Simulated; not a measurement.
**ZnNH3O: single-point calculation**

The run: single-point calculation of ZnNH3O. Method and program: RKS r2SCAN-D4/def2-TZVPP.

The geometry comes from this level: PBE0-D4/def2-TZVP.

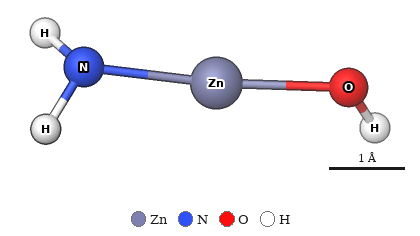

*The input geometry (ball-and-stick view, seen at a tilt). Sticks mark near contacts.*

Bond lengths as drawn: H–N 1.01 Å, H–O 0.96 Å, N–Zn 1.81 Å and O–Zn 1.77 Å.

Input
```yaml
crystal:
  periodic: [false, false, false]
  atoms:
    - {symbol: Zn, position_ang: [0.356619, -0.276656, 0.370908]}
    - {symbol: N, position_ang: [1.281598, 0.982343, -0.542860]}
    - {symbol: O, position_ang: [-0.745771, -1.433467, 1.135203]}
    - {symbol: H, position_ang: [2.011860, 0.640755, -1.152692]}
    - {symbol: H, position_ang: [1.668841, 1.735768, 0.008718]}
    - {symbol: H, position_ang: [-0.346444, -2.000444, 1.796618]}
basis:
  gaussian: {orbitals: def2-TZVPP}
hamiltonian: {xc: r2scan, dispersion: d4}
```

Machine: 4 threads of Arm Neoverse V1, 23 GiB of memory available, shared host.

Run as:
```bash
dft run in.yaml --threads 4 --pin off --events-out ev --progress --plain --max-ram 9574MiB
```

The program's output
```
Functional definition: r2SCAN
  name "r2SCAN"
  cite "Furness, Kaplan, Ning, Perdew & Sun, J. Phys. Chem. Lett. 11, 8208 (2020) doi:10.1021/acs.jpclett.0c02405"
  cite "Furness, Kaplan, Ning, Perdew & Sun, J. Phys. Chem. Lett. 11, 9248 (2020) doi:10.1021/acs.jpclett.0c03077"
  parent r2scan
  parameter k0 = 0.174
  parameter k1 = 0.065
  parameter a1 = 4.9479
  exchange = r2scan_x(k0 = k0, k1 = k1, a1 = a1)
  correlation = r2scan_c
982 factors; their error is unknown
mean field evaluation 1: about -51988.4912 eV, gradient 1.0e2 eV
mean field evaluation 2: about -51896.3342 eV, gradient 2.3e2 eV
mean field evaluation 4: about -52004.4236 eV, gradient 2.9e1 eV
mean field evaluation 8: about -52005.9615 eV, gradient 4.4e-2 eV
mean field evaluation 16: about -52005.9485 eV, gradient 7.6e-5 eV
mean field -52005.94850190 eV, -1911.1833565469 hartree, gradient 7.6e-5 eV, S^2 0.000000; 0 other end points of the search recorded, 0 dependent functions left out
reference -52005.94851567 eV, -1911.1833570528 hartree; 24, 24 occupied and 144, 144 virtual orbitals, 982 factors
Total energy: -52005.96457074 eV, -1911.1839470660 hartree
```

Results in brief

```csv
quantity,value
outcome,converged
total energy,−52005.9646 eV
mean-field energy,−52005.9485 eV
dispersion energy,−0.0161 eV
SCF solution under orbital rotations,stable
wall time,1.9 s (CPU time 6.6 s)
peak memory,0.42 GiB
```
